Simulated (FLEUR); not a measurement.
## GaFe3: energy against a fixed spin moment

Aim: the energy of GaFe3 as a function of its total spin moment.

Program: FLEUR MaX-R8.1. Level of theory: PBE; all-electron FLAPW, Dirac cores, scalar-relativistic bands. Results are calculated unless marked as measured.

**1. Set-up**

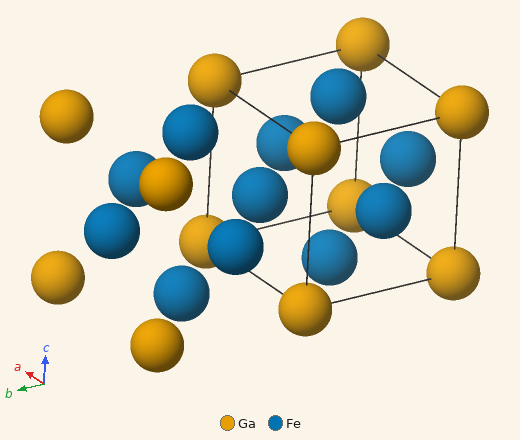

The cell as given, from a free direction (gallium orange, iron blue). 1×2×1 cells are drawn. Some periodic images of atoms are drawn too.

**2. Unconstrained state**

The free run tells which range of moments is worth scanning.

inpgen writes inp.xml from crystal.txt; cutoffs, mixing, functional, smearing and local orbitals are then set in the file. The k list default-1 (kpts.xml, not shown) is a Γ-centred 8×8×8 mesh; where the ranks do not divide the number of points, some are split in two of half the weight.

The input, inp.xml:

```
<?xml version="1.0" encoding="UTF-8" standalone="no"?>
<fleurInput fleurInputVersion="0.39">
   <comment>
      GaFe3
   </comment>
   <calculationSetup>
      <cutoffs Kmax="3.6" Gmax="10.8" GmaxXC="10.8" numbands="0"/>
      <scfLoop itmax="90" minDistance="0.00002" maxIterBroyd="15" imix="Anderson" alpha="0.05" precondParam="0.0" spinf="2.0" sdNocoIR="T"/>
      <coreElectrons ctail="T" frcor="F" kcrel="0" coretail_lmax="0"/>
      <xcFunctional name="pbe" relativisticCorrections="F"/>
      <magnetism jspins="2"/>
      <soc l_soc="F" theta="0.0" phi="0.0" spav="F"/>
      <expertModes spex="0" secvar="F"/>
      <geometryOptimization l_f="F" forcealpha="1.0" forcemix="BFGS" epsdisp="0.00001" epsforce="0.00001"/>
      <ldaU l_linMix="F" mixParam="0.05" spinf="1.0"/>
   </calculationSetup>
   <cell>
      <bzIntegration valenceElectrons="61.0" mode="hist" fermiSmearingEnergy="0.00183747">
         <kPointListSelection listName="default-1"/>
         <xi:include xmlns:xi="http://www.w3.org/2001/XInclude" href="kpts.xml"> </xi:include>
      </bzIntegration>
      <xi:include xmlns:xi="http://www.w3.org/2001/XInclude" href="sym.xml"> </xi:include>
      <bulkLattice scale="1.0">
         <bravaisMatrix>
            <row-1>    6.9938763871446001     0.0000000000000000     0.0000000000000000</row-1>
            <row-2>    0.0000000000000000     6.9938763871446001     0.0000000000000000</row-2>
            <row-3>    0.0000000000000000     0.0000000000000000     6.9938763871446001</row-3>
         </bravaisMatrix>
      </bulkLattice>
   </cell>
   <atomSpecies>
      <species name="Gallium (Ga)" element="Ga" atomicNumber="31">
         <mtSphere radius="2.41" gridPoints="797" logIncrement="0.016"/>
         <atomicCutoffs lmax="10" lnonsphr="8"/>
         <electronConfig flipSpins="F">
            <coreConfig>(1s1/2) (2s1/2) (2p1/2) (2p3/2) (3s1/2) (3p1/2) (3p3/2)</coreConfig>
            <valenceConfig>(4s1/2) (3d3/2) (3d5/2) (4p1/2) (4p3/2)</valenceConfig>
            <stateOccupation state="(4p1/2)" spinUp="0.166667" spinDown="0.166667"/>
            <stateOccupation state="(4p3/2)" spinUp="0.333333" spinDown="0.333333"/>
         </electronConfig>
         <energyParameters s="4" p="4" d="3" f="4"/>
      </species>
      <species name="Iron (Fe) 2.800" element="Fe" atomicNumber="26">
         <mtSphere radius="2.41" gridPoints="797" logIncrement="0.015"/>
         <atomicCutoffs lmax="10" lnonsphr="8"/>
         <electronConfig flipSpins="F">
            <coreConfig>(1s1/2) (2s1/2) (2p1/2) (2p3/2)</coreConfig>
            <valenceConfig>(3s1/2) (3p1/2) (3p3/2) (4s1/2) (3d3/2) (3d5/2)</valenceConfig>
            <stateOccupation state="(3d3/2)" spinUp="1.4" spinDown="1.0"/>
            <stateOccupation state="(3d5/2)" spinUp="3.0" spinDown="0.6"/>
         </electronConfig>
         <energyParameters s="4" p="4" d="3" f="4"/>
         <lo type="SCLO" l="0" n="3" eDeriv="0"/>
         <lo type="SCLO" l="1" n="3" eDeriv="0"/>
      </species>
   </atomSpecies>
   <atomGroups>
      <atomGroup species="Gallium (Ga)">
         <relPos label="                   1">.0000000000 .0000000000 .0000000000</relPos>
         <force calculate="T" relaxXYZ="TTT"/>
      </atomGroup>
      <atomGroup species="Iron (Fe) 2.800">
         <relPos label="                   2">.0000000000 1.000/2.000 1.000/2.000</relPos>
         <relPos label="                   3">1.000/2.000 .0000000000 1.000/2.000</relPos>
         <relPos label="                   4">1.000/2.000 1.000/2.000 .0000000000</relPos>
         <force calculate="T" relaxXYZ="TTT"/>
      </atomGroup>
   </atomGroups>
   <output dos="F" band="F" slice="F">
      <bandDOS minEnergy="-.5*Htr" maxEnergy="0.5*Htr" sigma="0.015" storeEVData="T"/>
      <plotting iplot="0" polar="F">
         <plot TwoD="T" vec1="  1.0  0.0  0.0" vec2="  0.0  1.0  0.0" vec3="  0.0  0.0  1.0" zero="  0.0  0.0  0.0" file="plot"/>
      </plotting>
      <moessbauerParams electricFieldGradient="F" isomerShift="F" coreHyperfine="F" valenceHyperfine="F"/>
   </output>
</fleurInput>
```

The input, crystal.txt:

```
GaFe3
&input film=F cartesian=F /
3.70100000000  0.00000000000  0.00000000000
0.00000000000  3.70100000000  0.00000000000
0.00000000000  0.00000000000  3.70100000000
1.8897261246
1.0 1.0 1.0

4
31 0.00000000000  0.00000000000  0.00000000000
26 0.00000000000  0.50000000000  0.50000000000 : 2.800
26 0.50000000000  0.00000000000  0.50000000000 : 2.800
26 0.50000000000  0.50000000000  0.00000000000 : 2.800

&kpt div1=8 div2=8 div3=8 gamma=T /
```

Started as:

```console
OMP_NUM_THREADS=1 inpgen -f crystal.txt > inpgen.log  # inp.xml is then edited as shown
OMP_NUM_THREADS=1 mpirun -n 4 fleur_MPI > fleur.log
```

Output:

```text
Welcome to FLEUR        (www.flapw.de)
      MaX-Release 8.1          (www.max-centre.eu)

 ========== k-point set info ==========
 Selected k-point list: default-1
 k-point list type: mesh
 0 x 0 x 0
 Number of k points: 36

 ------------Calculation Setup---------------------------
 Number of MPI-tasks      :            4
 Number of PE/node        :            4
 Number of OMP-threads    :            1
 k-points in parallel     :            4
 pe's per k-point         :            1
 No of k-point loops      :            9
 Eigenvalue solver        :       lapack
 Number of basis functions:          310
 Approximate size of matrices (H+S) per k-point:         0.001 GB
 --------------------------------------------------------
 Iteration:     1   Distance:      10.94898577 me/bohr^3
 Iteration:     2   Distance:      10.46084191 me/bohr^3
 Iteration:     3   Distance:       7.07900651 me/bohr^3
 Iteration:     4   Distance:       4.28443890 me/bohr^3
 Iteration:     5   Distance:       4.03517634 me/bohr^3
 Iteration:     6   Distance:       1.16347998 me/bohr^3
 Iteration:     7   Distance:       0.87294370 me/bohr^3
 Iteration:     8   Distance:       0.21610987 me/bohr^3
 Iteration:     9   Distance:       0.16174043 me/bohr^3
 Iteration:    10   Distance:       0.04786311 me/bohr^3
 Iteration:    11   Distance:       0.02784736 me/bohr^3
 Iteration:    12   Distance:       0.01172263 me/bohr^3
 Iteration:    13   Distance:       0.00416661 me/bohr^3
 Iteration:    14   Distance:       0.00376776 me/bohr^3
 Iteration:    15   Distance:       0.00098441 me/bohr^3
 Iteration:    16   Distance:       0.00096073 me/bohr^3
 Iteration:    17   Distance:       0.00080862 me/bohr^3
 Iteration:    18   Distance:       0.00023165 me/bohr^3
 Iteration:    19   Distance:       0.00011010 me/bohr^3
 Iteration:    20   Distance:       0.00002334 me/bohr^3
 Iteration:    21   Distance:       0.00001872 me/bohr^3

 ********************************************************************
 Run finished successfully
 Stop message:
   all done
 ********************************************************************

--- out.xml (last complete iteration) ---
<iteration numberForCurrentRun="   21" overallNumber="   21">
         <energyParameters units="Htr">
            <atomicEP atomType="1" spin="1" branch="4s" branchLowest="-4.94" branchHighest="0.95" value="0.0852094924"/>
            <atomicEP atomType="1" spin="1" branch="4p" branchLowest="-3.13" branchHighest="1.55" value="0.2780083002"/>
            <atomicEP atomType="1" spin="1" branch="3d" branchLowest="-9.99" branchHighest="-0.18" value="-0.1987618233"/>
            <atomicEP atomType="1" spin="1" branch="4f" branchLowest="-9.99" branchHighest="3.26" value="0.6290006449"/>
            <atomicEP atomType="2" spin="1" branch="4s" branchLowest="-2.90" branchHighest="1.59" value="0.1973859045"/>
            <atomicEP atomType="2" spin="1" branch="4p" branchLowest="-1.65" branchHighest="2.13" value="0.3323183728"/>
            <atomicEP atomType="2" spin="1" branch="3d" branchLowest="-9.99" branchHighest="0.36" value="0.2496307921"/>
            <atomicEP atomType="2" spin="1" branch="4f" branchLowest="-9.99" branchHighest="3.24" value="0.6471427357"/>
            <loAtomicEP atomType="2" spin="1" branch="3s" branchLowest="-29.54" branchHighest="-2.90" value="-2.9090493719"/>
            <loAtomicEP atomType="2" spin="1" branch="3p" branchLowest="-25.08" branchHighest="-1.65" value="-1.6617965184"/>
            <atomicEP atomType="1" spin="2" branch="4s" branchLowest="-4.94" branchHighest="0.94" value="0.0658631650"/>
            <atomicEP atomType="1" spin="2" branch="4p" branchLowest="-3.13" branchHighest="1.54" value="0.2549045565"/>
            <atomicEP atomType="1" spin="2" branch="3d" branchLowest="-9.99" branchHighest="-0.18" value="-0.1999264165"/>
            <atomicEP atomType="1" spin="2" branch="4f" branchLowest="-9.99" branchHighest="3.25" value="0.6037638937"/>
            <atomicEP atomType="2" spin="2" branch="4s" branchLowest="-2.80" branchHighest="1.66" value="0.1966774054"/>
            <atomicEP atomType="2" spin="2" branch="4p" branchLowest="-1.55" branchHighest="2.20" value="0.3245278877"/>
            <atomicEP atomType="2" spin="2" branch="3d" branchLowest="-9.99" branchHighest="0.46" value="0.3227670686"/>
            <atomicEP atomType="2" spin="2" branch="4f" branchLowest="-9.99" branchHighest="3.30" value="0.6339237343"/>
            <loAtomicEP atomType="2" spin="2" branch="3s" branchLowest="-29.50" branchHighest="-2.80" value="-2.8063307729"/>
            <loAtomicEP atomType="2" spin="2" branch="3p" branchLowest="-25.05" branchHighest="-1.55" value="-1.5615630259"/>
         </energyParameters>
         <bandgap value="0.0614434373" units="eV"/>
         <sumValenceSingleParticleEnergies value="-41.8588649358" units="Htr"/>
         <FermiEnergy value="0.3336177905" units="Htr"/>
         <valenceDensity>
            <mtCharges spin="1">
               <mtCharge atomType="1" total="5.8848309" s="0.4508760" p="0.4129588" d="4.9975784" f="0.0177095"/>
               <mtCharge atomType="2" total="8.7825991" s="1.2109957" p="3.2117472" d="4.3419097" f="0.0137020"/>
            </mtCharges>
            <mtCharges spin="2">
               <mtCharge atomType="1" total="6.0300609" s="0.4638533" p="0.5650641" d="4.9839186" f="0.0139833"/>
               <mtCharge atomType="2" total="6.3449930" s="1.2077754" p="3.2273064" d="1.8950673" f="0.0120987"/>
            </mtCharges>
            <spinDependentCharge spin="1" total="34.0147311" interstitial="1.7821029" mtSpheres="32.2326281"/>
            <spinDependentCharge spin="2" total="26.9852689" interstitial="1.9202289" mtSpheres="25.0650401"/>
            <totalCharge value="61.0000000000"/>
         </valenceDensity>
         <coreStates atomType="     1" atomicNumber=" 31" spin="1" kinEnergy="    924.1728574400" eigValSum="   -555.1756873681" lostElectrons=" 0.000362">
            <state n="1" l="0" j="0.5" energy="-375.3368984120" weight="1.0000000000"/>
            <state n="2" l="0" j="0.5" energy="-45.8746282544" weight="1.0000000000"/>
            <state n="2" l="1" j="0.5" energy="-40.5508013250" weight="1.0000000000"/>
            <state n="2" l="1" j="1.5" energy="-39.5345817260" weight="2.0000000000"/>
            <state n="3" l="0" j="0.5" energy="-4.9430388757" weight="1.0000000000"/>
            <state n="3" l="1" j="0.5" energy="-3.2226129199" weight="1.0000000000"/>
            <state n="3" l="1" j="1.5" energy="-3.0892720646" weight="2.0000000000"/>
         </coreStates>
         <coreStates atomType="     1" atomicNumber=" 31" spin="2" kinEnergy="    924.1675484879" eigValSum="   -555.1759974065" lostElectrons=" 0.000369">
            <state n="1" l="0" j="0.5" energy="-375.3372894454" weight="1.0000000000"/>
            <state n="2" l="0" j="0.5" energy="-45.8744031656" weight="1.0000000000"/>
            <state n="2" l="1" j="0.5" energy="-40.5508532626" weight="1.0000000000"/>
            <state n="2" l="1" j="1.5" energy="-39.5346128022" weight="2.0000000000"/>
            <state n="3" l="0" j="0.5" energy="-4.9429651552" weight="1.0000000000"/>
            <state n="3" l="1" j="0.5" energy="-3.2226334363" weight="1.0000000000"/>
            <state n="3" l="1" j="1.5" energy="-3.0893136685" weight="2.0000000000"/>
         </coreStates>
         <coreStates atomType="     2" atomicNumber=" 26" spin="1" kinEnergy="    574.6416186887" eigValSum="   -361.3595974753" lostElectrons=" 0.000000">
            <state n="1" l="0" j="0.5" energy="-256.5602746347" weight="1.0000000000"/>
            <state n="2" l="0" j="0.5" energy="-29.5449460448" weight="1.0000000000"/>
            <state n="2" l="1" j="0.5" energy="-25.3902718161" weight="1.0000000000"/>
            <state n="2" l="1" j="1.5" energy="-24.9320524899" weight="2.0000000000"/>
         </coreStates>
         <coreStates atomType="     2" atomicNumber=" 26" spin="2" kinEnergy="    575.1060564963" eigValSum="   -361.2118800502" lostElectrons=" 0.000000">
            <state n="1" l="0" j="0.5" energy="-256.5605841800" weight="1.0000000000"/>
            <state n="2" l="0" j="0.5" energy="-29.4996650846" weight="1.0000000000"/>
            <state n="2" l="1" j="0.5" energy="-25.3566863230" weight="1.0000000000"/>
            <state n="2" l="1" j="1.5" energy="-24.8974722313" weight="2.0000000000"/>
         </coreStates>
         <allElectronCharges>
            <spinDependentCharge spin="1" total="58.0147311" interstitial="1.7824310" mtSpheres="56.2323000"/>
            <spinDependentCharge spin="2" total="50.9852689" interstitial="1.9205631" mtSpheres="49.0647058"/>
            <totalCharge value="108.9999999876"/>
         </allElectronCharges>
         <magneticMomentsInMTSpheres units="muBohr">
            <globalMagMoment atomType="1" vec="0.00000   0.00000  -0.14522"/>
            <localMagMoment atomType="1" vec="0.00000   0.00000  -0.14522"/>
            <globalMagMoment atomType="2" vec="0.00000   0.00000   2.43761"/>
            <localMagMoment atomType="2" vec="0.00000   0.00000   2.43761"/>
         </magneticMomentsInMTSpheres>
         <moessbauerParams unitsHFF="kG" unitsIS="e/bohr^3" unitsEFG="Htr/bohr^2">
         </moessbauerParams>
         <totalEnergy value="    -5762.5487525024" units="Htr">
            <sumOfEigenvalues value="    -3319.9249822871">
               <coreElectrons value="-3278.0661173513"/>
               <valenceElectrons value="-41.8588649358"/>
            </sumOfEigenvalues>
            <densityCoulombPotentialIntegral value="-8856.7756236447"/>
            <densityEffectivePotentialIntegral value="-9173.1228863118"/>
            <chargeDenXCDenIntegral value="-243.5766571381"/>
            <FockExchangeEnergyValence value="0.0000000000"/>
            <FockExchangeEnergyCore value="0.0000000000"/>
            <atomTypeDependentContributions atomType="1">
               <electronNucleiInteractionDifferentMTs value="2341.4401916155"/>
               <MadelungTerm value="-11.5865522981"/>
            </atomTypeDependentContributions>
            <atomTypeDependentContributions atomType="2">
               <electronNucleiInteractionDifferentMTs value="4563.9846632816"/>
               <MadelungTerm value="-26.7707803714"/>
            </atomTypeDependentContributions>
            <tkbTimesEntropy value="0.0005104397"/>
            <freeEnergy value="-5762.5492629421"/>
            <extrapolationTo0K value="-5762.5490077222"/>
         </totalEnergy>
         <densityConvergence units="me/bohr^3">
            <chargeDensity spin="1" distance="0.0000073757"/>
            <chargeDensity spin="2" distance="0.0000139592"/>
            <overallChargeDensity distance="0.0000121738"/>
            <spinDensity distance="0.0000187168"/>
         </densityConvergence>
      </iteration>
```

Elapsed: 45 s, on 4 MPI ranks of Intel Xeon Platinum 8259CL at 2.50GHz (Skylake/Cascade Lake), shared host; peak memory 0.26 GiB; 3 min of CPU time.

Spin moment in the muffin-tin sphere by atom:

```csv
atom,spin moment in the muffin-tin sphere (μB)
Ga1,-0.15
Fe2,2.44
Fe3,2.44
Fe4,2.44
```

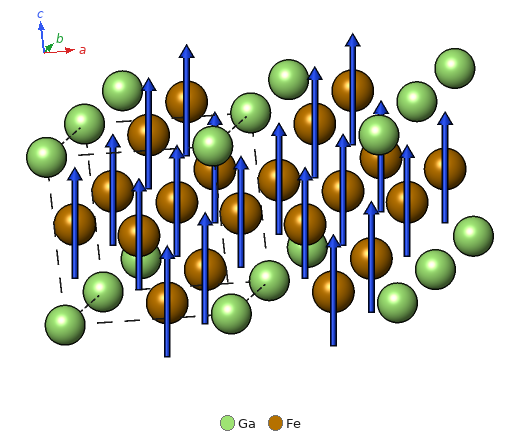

Spin moment in the muffin-tin sphere as arrows, the longest 2.44 μB. Up and down stand for the sign. Arrows give size and sign along the axis of quantisation, drawn up and down the page. 2×2×1 cells are drawn. Some periodic images of atoms are drawn too.

This step gave:

* free energy: -156806.9538 eV
* program's band gap on this mesh (in a metal only a level spacing): 0.06144 eV
* magnetization: 7.029 μB
* final state: ferromagnetic, with opposed induced moments

After 21 cycles the largest moment stands at 2.44 μB.

**3. No spin polarisation**

inp.xml, as its differences from that of step 2:

```diff
@@ -10,3 +10,3 @@
       <xcFunctional name="pbe" relativisticCorrections="F"/>
-      <magnetism jspins="2"/>
+      <magnetism jspins="1"/>
       <soc l_soc="F" theta="0.0" phi="0.0" spav="F"/>
@@ -42,3 +42,3 @@
       </species>
-      <species name="Iron (Fe) 2.800" element="Fe" atomicNumber="26">
+      <species name="Iron (Fe)" element="Fe" atomicNumber="26">
          <mtSphere radius="2.41" gridPoints="797" logIncrement="0.015"/>
@@ -48,4 +48,4 @@
             <valenceConfig>(3s1/2) (3p1/2) (3p3/2) (4s1/2) (3d3/2) (3d5/2)</valenceConfig>
-            <stateOccupation state="(3d3/2)" spinUp="1.4" spinDown="1.0"/>
-            <stateOccupation state="(3d5/2)" spinUp="3.0" spinDown="0.6"/>
+            <stateOccupation state="(3d3/2)" spinUp="1.200000" spinDown="1.200000"/>
+            <stateOccupation state="(3d5/2)" spinUp="1.800000" spinDown="1.800000"/>
          </electronConfig>
@@ -61,3 +61,3 @@
       </atomGroup>
-      <atomGroup species="Iron (Fe) 2.800">
+      <atomGroup species="Iron (Fe)">
          <relPos label="                   2">.0000000000 1.000/2.000 1.000/2.000</relPos>
```

The input, crystal.txt:

```
GaFe3
&input film=F cartesian=F /
3.70100000000  0.00000000000  0.00000000000
0.00000000000  3.70100000000  0.00000000000
0.00000000000  0.00000000000  3.70100000000
1.8897261246
1.0 1.0 1.0

4
31 0.00000000000  0.00000000000  0.00000000000
26 0.00000000000  0.50000000000  0.50000000000
26 0.50000000000  0.00000000000  0.50000000000
26 0.50000000000  0.50000000000  0.00000000000

&kpt div1=8 div2=8 div3=8 gamma=T /
```

Output:

```text
[banner, memory and clock lines left out]
Welcome to FLEUR        (www.flapw.de)
      MaX-Release 8.1          (www.max-centre.eu)

 ========== k-point set info ==========
 Selected k-point list: default-1
 k-point list type: mesh
 0 x 0 x 0
 Number of k points: 36

 [... set-up left out ...]
 Iteration:     1   Distance:       9.48943219 me/bohr^3
 Iteration:     2   Distance:       8.14298602 me/bohr^3
 Iteration:     3   Distance:       5.52471213 me/bohr^3
 Iteration:     4   Distance:       2.49063903 me/bohr^3
 Iteration:     5   Distance:       2.41864037 me/bohr^3
 Iteration:     6   Distance:       1.16348120 me/bohr^3
 Iteration:     7   Distance:       0.23133128 me/bohr^3
 Iteration:     8   Distance:       0.20108243 me/bohr^3
[... lines left out ...]
 Iteration:    14   Distance:       0.00012573 me/bohr^3
 Iteration:    15   Distance:       0.00019275 me/bohr^3
 Iteration:    16   Distance:       0.00016889 me/bohr^3
 Iteration:    17   Distance:       0.00007432 me/bohr^3
 Iteration:    18   Distance:       0.00003417 me/bohr^3
 Iteration:    19   Distance:       0.00000716 me/bohr^3

 ********************************************************************
 Run finished successfully
 Stop message:
   all done
 ********************************************************************

--- out.xml (last complete iteration) ---
<iteration numberForCurrentRun="   19" overallNumber="   19">
         [... left out ...]
         <bandgap value="0.0010824526" units="eV"/>
         <sumValenceSingleParticleEnergies value="-41.8661499652" units="Htr"/>
         <FermiEnergy value="0.3228596300" units="Htr"/>
         [... left out ...]
         <totalEnergy value="    -5762.4795074376" units="Htr">
            <sumOfEigenvalues value="    -3320.3142998813">
               <coreElectrons value="-3278.4481499160"/>
               <valenceElectrons value="-41.8661499652"/>
            </sumOfEigenvalues>
         [... left out ...]
            <freeEnergy value="-5762.4835398686"/>
            <extrapolationTo0K value="-5762.4815236531"/>
         </totalEnergy>
         <densityConvergence units="me/bohr^3">
            <chargeDensity spin="1" distance="0.0000071622"/>
         </densityConvergence>
      </iteration>
```

Run time: 31 s. Hardware: 4 MPI ranks; peak memory 0.25 GiB.

This step gave:

* free energy: -156805.1653 eV
* program's band gap on this mesh (in a metal only a level spacing): 0.001082 eV
* final state: non-magnetic (no spin polarisation)

Its energy lies +1788.4 meV a cell from the free run's.

(Continued in part 2 of 2.)

[Logs and program files are shortened in this print: banners, set-up blocks, solver, clock and traceback lines can be left out without a mark of their own.]

[Logs are printed without paths, hosts, clocks, repeated set-up lines and the standing remarks that a program may print on its own settings, such as how far it seeks lower states.]

[Hosts, paths, dates, database ids (printed as entryN), source tags and the programs' standing remarks are cut or masked in the printed files.]

[Where a cell is said to come from a database of computed structures, the database is the Materials Project.]
